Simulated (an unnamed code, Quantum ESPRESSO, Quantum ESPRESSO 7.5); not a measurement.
**The work function of Mg(0001), 6 layers, level by level**

Wanted: work functions and the surface dipole of Mg(0001), 6 layers at several levels, with their cost.

Calculated with Quantum ESPRESSO 7.5; plane-wave DFT, PBE, GBRV ultrasoft pseudopotentials (geometry and cross-check by the unnamed code with PAW datasets; geometry under PBE).

The experiments to compare with:

“Anisotropic work function of elemental crystals” (2019, arxiv:1902.07811) quotes from earlier work for Mg (polycrystalline sample, no single face): work function, loosely compared (polycrystalline sample, no single face) 3.66 eV.

### Step 1. The structure

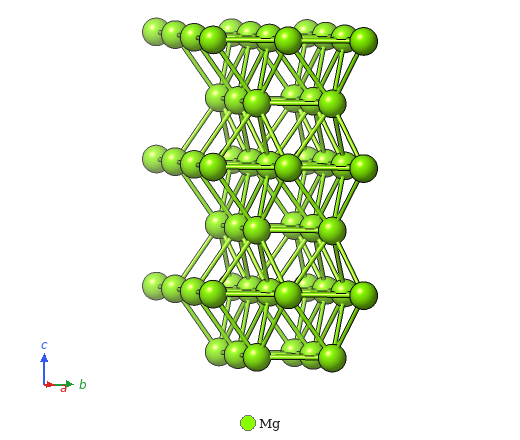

Start, viewed from the side, with the c axis up; magnesium green. 3×2×1 cells are drawn. Some periodic images of atoms are drawn too.

The cell holds 6 atoms: 6 Mg. Its edges and angles: a = 3.210 Å, b = 3.210 Å, c = 29.033 Å, α = 90.0°, β = 90.0°, γ = 60.0°. It derives from Mg. Vacuum lies along c.

### Step 2. Relaxation with the unnamed code

The geometry comes first, from a plane-wave PAW code, so that the later runs on this slab share one structure.

Input file input.yaml:

```yaml
crystal:
  lattice:
    - [3.21, 0.0, 0.0]
    - [1.605, 2.7799415461, 0.0]
    - [0.0, 0.0, 29.0326]
  atoms:
    - { symbol: Mg, position: [0.6666666667, 0.6666666667, 0.2755523102] }
    - { symbol: Mg, position: [0.0, 0.0, 0.3653313861] }
    - { symbol: Mg, position: [0.6666666667, 0.6666666667, 0.455110462] }
    - { symbol: Mg, position: [0.0, 0.0, 0.544889538] }
    - { symbol: Mg, position: [0.6666666667, 0.6666666667, 0.6346686139] }
    - { symbol: Mg, position: [0.0, 0.0, 0.7244476898] }
kpoints:
  mp_grid: { grid: [12, 12, 1] }
hamiltonian:
  xc: pbe
scf:
  occupations: { method: fermi_dirac, width: 0.1 }
  convergence: { dr2_threshold: 1.0e-08 }
efield:
  axis: 3
  dipole_correction: true
  ramp_position: 0.97
  ramp_width: 0.04
relax:
  f_tol: 0.01
  constraints: [{ sites: [2, 3] }]
output:
  write_potential: true
  write_density: true
  volumetric_format: npy
```

Run with:

```bash
dft run input.yaml --threads 4 --pin off --max-ram 8192MiB --backend cpu --events-out ev --progress --plain --runs-dir out
```

Numbers of over 12 decimals in the logs are rounded to 6 here.

Output:

```text
Engine: dft, x86_64-unknown-linux-gnu
Pseudopotentials: kind: paw
Pseudopotential: Mg, paw, valence charge 10, recommended cutoff 420 eV (normal), Mg.paw
Functional definition: PBE
  parameter kappa = 0.804
  parameter beta = 0.066725
  exchange = pbe_x(kappa = kappa, mu = beta*pi^2/3)
  correlation = pbe_c(beta = beta)
Crystal: 6 atoms, lattice volume = 259.076 Å³
Basis set: ecut = 420 eV, 5125 PW (Γ), exchange–correlation on 48×48×400 points (8 copies of the dense FFT grid, shifted against one another)
Bands: 36, of which v1, the nominal top of the filled ones, is band 30 counted from 1 (29 counted from 0)
Symmetry: 6 space group operations
k-points: 19 of 144 (time reversal used)
Non-local potential: Mg, projectors of the file, l = 0: 3, l = 1: 2, l = 2: 1
PAW form: soft (Blöchl's): semilocal exchange-correlation on the pseudo side does not see the compensation charge
PAW one-centre angular grid: Mg, 110 points (default); XC on 64 Gauss nodes
Initial density: superposition of atomic densities (neutral atoms: chi_scale 0, normalization atom), corrected by the library's trained network
Initial wavefunctions: pseudopotential atomic-orbital guess
Functional: x = pbe(κ = 0.804, μ = 0.219515), c = pbe(β = 0.066725)
SCF iter   1: F=—  HF=-11542.227283 eV  |F-HF|=—  |Δ(HF+E_count)|=         —  Δρ=6.51e-4  dr2=5.69e-3  ethr=1.77e-3  p=-0.001 e·Å  D=-5.97e-4 V/Å  ΔV_dip=0.02 eV  dr2_dipole=5.27e-4  V_vac-E_F(+/−)=3.76/3.75 eV  ⟨swp⟩=11.4  Hψ=3517  notcnv=0
efield: sawtooth ramp at fractional position 0.9700 (set: `efield.ramp_position`, or a place that a band, a saddle search or an elastic batch's reference lends), width 0.0400; the density the first Hamiltonian is built on has a dipole p = -0.001 e·Å; the dipole correction subtracts the counter field D = -5.97e-4 V/Å, which shifts the + side's vacuum level by +0.02 eV against the − side's; the planar-averaged density in the ramp window peaks in size at 4.1e-5 e/Å³
preconditioner: auto → LDOS  [metal: Δε(μ)=0.026 eV  Ē_g=4.706 eV  σ=0.100 eV  W_gap=0.06  n_scr=18 (ndim 8)  ℏωp=8.0 eV  f_vac=0.415  D(μ)=3.33/eV (n_scr^D=14)  β→1.0]
SCF iter   2: F=—  HF=-11542.230310 eV  |F-HF|=—  |Δ(HF+E_count)|=   3.03e-3  Δρ=4.19e-4  dr2=7.60e-3  ethr=9.49e-6  p=0.000 e·Å  D=2.78e-5 V/Å  ΔV_dip=-0.00 eV  dr2_dipole=7.66e-6  V_vac-E_F(+/−)=3.74/3.74 eV  ⟨swp⟩=2.4  Hψ=995  notcnv=0
SCF iter   3: F=—  HF=-11542.229962 eV  |F-HF|=—  |Δ(HF+E_count)|=   3.48e-4  Δρ=1.57e-4  dr2=6.64e-4  ethr=9.49e-6  p=0.000 e·Å  D=4.97e-6 V/Å  ΔV_dip=-0.00 eV  dr2_dipole=8.30e-7  V_vac-E_F(+/−)=3.73/3.73 eV  ⟨swp⟩=1.3  Hψ=689  notcnv=0
SCF iter   4: F=—  HF=-11542.229939 eV  |F-HF|=—  |Δ(HF+E_count)|=   2.37e-5  Δρ=4.03e-5  dr2=6.16e-5  ethr=1.11e-6  p=0.000 e·Å  D=3.33e-6 V/Å  ΔV_dip=-0.00 eV  dr2_dipole=1.23e-7  V_vac-E_F(+/−)=3.71/3.71 eV  ⟨swp⟩=1.3  Hψ=691  notcnv=0
SCF iter   5: F=—  HF=-11542.230010 eV  |F-HF|=—  |Δ(HF+E_count)|=   7.14e-5  Δρ=8.82e-6  dr2=9.23e-7  ethr=1.03e-7  p=0.000 e·Å  D=1.56e-6 V/Å  ΔV_dip=-0.00 eV  dr2_dipole=2.47e-9  V_vac-E_F(+/−)=3.71/3.71 eV  ⟨swp⟩=1.7  Hψ=707  notcnv=0
SCF iter   6: F=—  HF=-11542.229946 eV  |F-HF|=—  |Δ(HF+E_count)|=   6.39e-5  Δρ=3.02e-6  dr2=2.42e-7  ethr=1.54e-9  p=0.000 e·Å  D=1.03e-6 V/Å  ΔV_dip=-0.00 eV  dr2_dipole=1.40e-10  V_vac-E_F(+/−)=3.71/3.71 eV  ⟨swp⟩=2.5  Hψ=1057  notcnv=0
SCF iter   7: F=-11542.229946 eV  HF=-11542.229946 eV  |F-HF|=5.98e-9  |Δ(HF+E_count)|=   8.40e-9  Δρ=5.93e-7  dr2=7.79e-9  ethr=1.67e-11  p=0.000 e·Å  D=1.15e-6 V/Å  ΔV_dip=-0.00 eV  dr2_dipole=6.66e-12  V_vac-E_F(+/−)=3.71/3.71 eV  ⟨swp⟩=8.1  Hψ=4168  notcnv=0
SCF 1 converged in 7 iterations: F = -11542.229946 eV  dr2 = 7.79e-9
  greatest PAW one-centre occupation: 1.000 electrons in one spin orbital (limit 2), on the Mg atom at site 4 (counted from 0), in its partial waves of l = 0
relax step   1: F+E_penalty+E_count = -11542.22994602 eV  Δ(F+E_penalty+E_count) = +0.000e0 eV  max|allowed force component| = 5.646e-2 eV/Å  Δτ_max = 0.0000 Å  (7 SCF iters, accepted)
Initial density: handed on by an earlier stage of this run
Initial wavefunctions: those handed on with the density
iter 1 solved again at ethr=6.41e-6 eV; its pass at ethr=3.10e-3 eV (dr2=3.85e-3 eV) is discarded
SCF iter   1: F=—  HF=-11542.231419 eV  |F-HF|=—  |Δ(HF+E_count)|=         —  Δρ=2.87e-4  dr2=3.42e-3  ethr=6.41e-6  p=0.000 e·Å  D=1.17e-6 V/Å  ΔV_dip=-0.00 eV  dr2_dipole=1.16e-11  V_vac-E_F(+/−)=3.72/3.72 eV  ⟨swp⟩=2.8  Hψ=2219  notcnv=0
efield: sawtooth ramp at fractional position 0.9700 (set: `efield.ramp_position`, or a place that a band, a saddle search or an elastic batch's reference lends), width 0.0400; the density the first Hamiltonian is built on has a dipole p = 0.000 e·Å; the dipole correction subtracts the counter field D = 1.17e-6 V/Å, which shifts the + side's vacuum level by -0.00 eV against the − side's; the planar-averaged density in the ramp window peaks in size at 1.3e-6 e/Å³
preconditioner: auto → LDOS  [metal: Δε(μ)=0.039 eV  Ē_g=4.698 eV  σ=0.100 eV  W_gap=0.10  n_scr=18 (ndim 8)  ℏωp=8.0 eV  f_vac=0.415  D(μ)=3.29/eV (n_scr^D=14)  β→1.0]
SCF iter   2: F=—  HF=-11542.231231 eV  |F-HF|=—  |Δ(HF+E_count)|=   1.88e-4  Δρ=1.00e-4  dr2=1.83e-4  ethr=5.70e-6  p=0.000 e·Å  D=1.21e-6 V/Å  ΔV_dip=-0.00 eV  dr2_dipole=4.30e-11  V_vac-E_F(+/−)=3.71/3.71 eV  ⟨swp⟩=1.4  Hψ=702  notcnv=0
SCF iter   3: F=—  HF=-11542.231233 eV  |F-HF|=—  |Δ(HF+E_count)|=   1.39e-6  Δρ=3.69e-5  dr2=1.33e-5  ethr=3.05e-7  p=0.000 e·Å  D=1.09e-6 V/Å  ΔV_dip=-0.00 eV  dr2_dipole=1.48e-12  V_vac-E_F(+/−)=3.71/3.71 eV  ⟨swp⟩=2.0  Hψ=804  notcnv=0
SCF iter   4: F=—  HF=-11542.231284 eV  |F-HF|=—  |Δ(HF+E_count)|=   5.13e-5  Δρ=5.26e-6  dr2=1.84e-7  ethr=2.21e-8  p=0.000 e·Å  D=1.08e-6 V/Å  ΔV_dip=-0.00 eV  dr2_dipole=5.22e-13  V_vac-E_F(+/−)=3.71/3.71 eV  ⟨swp⟩=2.1  Hψ=800  notcnv=0
SCF iter   5: F=—  HF=-11542.231221 eV  |F-HF|=—  |Δ(HF+E_count)|=   6.31e-5  Δρ=1.10e-6  dr2=1.34e-8  ethr=1.67e-11  p=0.000 e·Å  D=1.08e-6 V/Å  ΔV_dip=-0.00 eV  dr2_dipole=9.63e-16  V_vac-E_F(+/−)=3.71/3.71 eV  ⟨swp⟩=9.9  Hψ=4045  notcnv=0
SCF iter   6: F=-11542.231221 eV  HF=-11542.231221 eV  |F-HF|=2.71e-10  |Δ(HF+E_count)|=   1.72e-9  Δρ=3.00e-7  dr2=4.34e-10  ethr=1.67e-11  p=0.000 e·Å  D=1.07e-6 V/Å  ΔV_dip=-0.00 eV  dr2_dipole=7.44e-15  V_vac-E_F(+/−)=3.71/3.71 eV  ⟨swp⟩=7.8  Hψ=3397  notcnv=0
SCF 2 converged in 6 iterations: F = -11542.231221 eV  dr2 = 4.34e-10
  greatest PAW one-centre occupation: 1.000 electrons in one spin orbital (limit 2), on the Mg atom at site 1 (counted from 0), in its partial waves of l = 0
relax step   2: F+E_penalty+E_count = -11542.23122074 eV  Δ(F+E_penalty+E_count) = -1.275e-3 eV  max|allowed force component| = 8.278e-3 eV/Å  Δτ_max = 0.0244 Å  (6 SCF iters, accepted)
NSCF: frozen V_eff on 19 k-points
the band table was solved once a step of the walk had ended and its energy, with any forces and stress, was formed, with the checks that follow a solve (3222 applications of the Hamiltonian). They found nothing against the state; the energy, forces and stress were not computed again (output.eigenvalues in the input reference)
WARN: The output density's exchange-correlation potential varies sharply where the density is thin. Do not read a vacuum level from v_tot or v_xc, or from such a field of the output density. On a cell that repeats whose density bears no net charge and no dipole along the vacuum's axis use v_es (v_loc + v_h of the components); under efield.dipole_correction with no amplitude use v_es + v_field, which holds any externa [...]
SCF converged after 6 iterations
Free energy (F): -11542.231221 eV
Harris-Foulkes:  -11542.231221 eV  (|F-HF|=2.71e-10)
Internal energy: -11542.127735 eV  (E = F + TS)
E sigma→0 (E₀):  -11542.179478 eV
Entropy (-TS):   -0.103486 eV (-17.248 meV/atom)
Fermi energy:    1.311924 eV
Dipole field:    D = 0.000001 V/Å  (p = 0.000001 e·Å, saw-weighted, corrected)
Work function:   Φ+ = 3.7143 eV   Φ− = 3.7143 eV
Levels:          The Fermi level and band energies are counted from a zero that moves with the ramp; work functions are not
--- Per-component energies (eV) ---
  E_band       = -2405.413583
  E_kinetic    = 447.159776
  E_local      = -48560.103315  (includes V_loc(G=0)·N_el)
  E_nonlocal   = 574.383691
  E_hartree    = 22760.933873
  E_xc         = -168.904338
  E_vxc        = -217.810841  (∫ρ·V_xc dr)
  E_paw        = -1755.727579  (= ΣΔE_a)
  E_vpaw       = -170.912525  (= ΣTr[D̂ρ^β])
  E_aug_tail   = -0.000022  (compensation charges beyond the density's cutoff)
  E_efield     = 0.000000  (sawtooth field / dipole correction)
  E_vefield    = -0.000017  (∫n·V_field dr)
  E_ewald      = 15160.130181
  E_smearing   = -0.103486  (= −TS)
  E_closure    = -0.000000  (closes the sum)
  Σ components = -11542.231221   (vs F -11542.231221, Δ=0.00e0)
--- Forces (eV/Å), atoms counted from 1 ---
  atom   1  Mg    -0.00000000    -0.00000000    -0.00560673
  atom   2  Mg     0.00000000     0.00000000     0.00827758
  atom   3  Mg    -0.00000000    -0.00000000     0.04644524
  atom   4  Mg     0.00000000     0.00000000    -0.04644551
  atom   5  Mg    -0.00000000    -0.00000000    -0.00827746
  atom   6  Mg     0.00000000     0.00000000     0.00560689
  max |Σ_I F_I| component: 5.95e-9 eV/Å
--- Band table (eV; the first three rows and the last of 19) ---
  k-point 0: bands = [... 26 lower, -4.3665, -3.5077, -2.3894, -1.0451, 0.1583, 1.8470, 3.3003, 4.4090, ... 2 higher]
  k-point 1: bands = [... 26 lower, -4.2320, -3.3742, -2.2570, -0.9132, 0.2838, 1.9739, 3.4267, 4.5377, ... 2 higher]
  k-point 2: bands = [... 26 lower, -3.8297, -2.9749, -1.8612, -0.5195, 0.6606, 2.3504, 3.7995, 4.9186, ... 2 higher]
  k-point 18: bands = [... 26 lower, 0.8592, 1.1884, 1.1884, 1.2089, 1.7189, 1.7189, 1.8005, 2.5825, ... 2 higher]
--- Relaxed structure (2 steps of the walk, 2 accepted, 0 SCFs on fresh bases) ---
  F+E_penalty+E_count = -11542.23122074 eV   max|allowed force component| = 8.278e-3 eV/Å
  atoms:
    - { symbol: Mg, position: [0.666667, 0.666667, 0.275960] }
    - { symbol: Mg, position: [0, 0, 0.366172] }
    - { symbol: Mg, position: [0.666667, 0.666667, 0.455110462] }
    - { symbol: Mg, position: [0.0, 0.0, 0.544890] }
    - { symbol: Mg, position: [0.666667, 0.666667, 0.633828] }
    - { symbol: Mg, position: [0, 0, 0.724040] }
```

Elapsed: 5 s, on 4 threads of AMD EPYC 9R14 (Zen 4), shared host; peak memory 0.64 GiB; 15 s of CPU time.

The steps of the relaxation:

```
step  energy less that of the first step (eV)  largest force component (eV/Å)
   1                                   0.0000                          0.0565
   2                                  -0.0013                          0.0083
```

The atoms that moved most (Å):

```
atom     dx     dy      dz  length
 Mg5  0.000  0.000  -0.024   0.024
 Mg2  0.000  0.000   0.024   0.024
 Mg6  0.000  0.000  -0.012   0.012
 Mg1  0.000  0.000   0.012   0.012
```

The relaxed structure:

```xyz
6
Lattice="3.2100 0.0000 0.0000 1.6050 2.7799 0.0000 0.0000 0.0000 29.0326" Properties=species:S:1:pos:R:3
Mg    3.2100    1.8533    8.0118
Mg    0.0000    0.0000   10.6309
Mg    3.2100    1.8533   13.2130
Mg    0.0000    0.0000   15.8196
Mg    3.2100    1.8533   18.4017
Mg    0.0000    0.0000   21.0208
```

 Held were the atoms numbered 3 and 4; the forces quoted are those on the free ones.

Read from the output:

```
free energy                     : -11542.2312 eV
energy at zero smearing         : -11542.1795 eV
smearing term TS                : 0.1035 eV
Fermi energy                    : 1.312 eV
symmetry operations             : 6
work function of the upper face : 3.714 eV
work function of the lower face : 3.714 eV
dipole along the normal         : 1.39e-6 e·Å
```

(Continued in part 2 of 5.)

[Logs are printed without paths, hosts, clocks, repeated set-up lines and the standing remarks that a program may print on its own settings, such as how far it seeks lower states.]

[Hosts, paths, dates, database ids (printed as entryN), source tags and the programs' standing remarks are cut or masked in the printed files.]

[Maps of the electrostatic potential energy from the unnamed code leave out the sawtooth potential of an applied field or a dipole correction, so their vacuum need not be flat; planar profiles and work functions include it.]
